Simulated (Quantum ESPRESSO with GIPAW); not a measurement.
# Reading a static ¹²⁵Te powder pattern: TeO₂

TeO₂ in the orthorhombic space group P2₁2₁2₁. The magnetic shielding tensors come from a GIPAW calculation (LDA, Quantum ESPRESSO), after the atoms had been relaxed with PBEsol in the given cell. The plot shows what the Te site would give in a powder that doesn't spin, from the shielding tensor alone; couplings to other nuclei are left out, and 36 ppm of broadening is added. No reference line is used, so all values count from the isotropic shift.

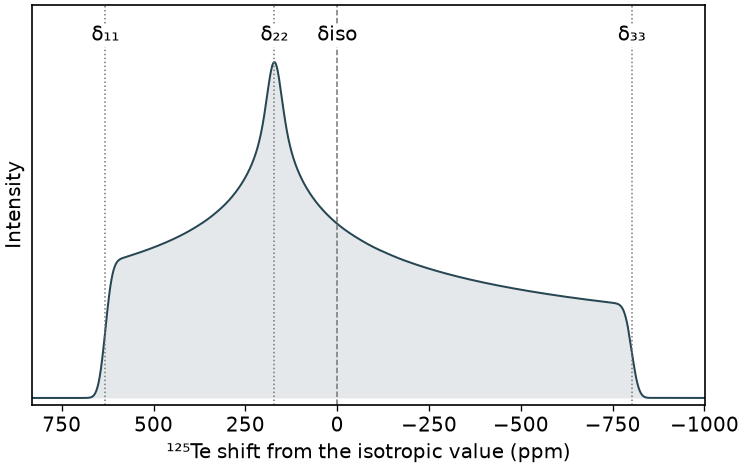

Each Te atom has four O at 1.87 to 2.22 Å. The pattern begins at δ₁₁ = 631.1 ppm, peaks at δ₂₂ = 170.8 ppm and ends at δ₃₃ = −801.9 ppm: the shifts with the field along each of the tensor's own axes. The span is 1433.0 ppm and the skew 0.36. Fast spinning at the magic angle would gather all this into one line at zero, the mean of the three. No spin–orbit coupling is included, which matters for Te and for light atoms bound to it.

Wall times in the study that this comes from, which may hold more runs than are used here (LDA, TeO2, 12 atoms, k-mesh 7×6×4, cutoff 55 Ry), all on 4 MPI ranks of AMD EPYC 9R45 (Zen 5), shared host:

| program | run | wall time |
| --- | --- | --- |
| Quantum ESPRESSO's pw.x | SCF | 1.9 min |
| Quantum ESPRESSO's gipaw.x | NMR shieldings | 14 min |

Each time is that of one step. Some steps read the files of earlier runs, which need not all be listed here.

[This study's Quantum ESPRESSO runs used a patched development version (8.0dev).]
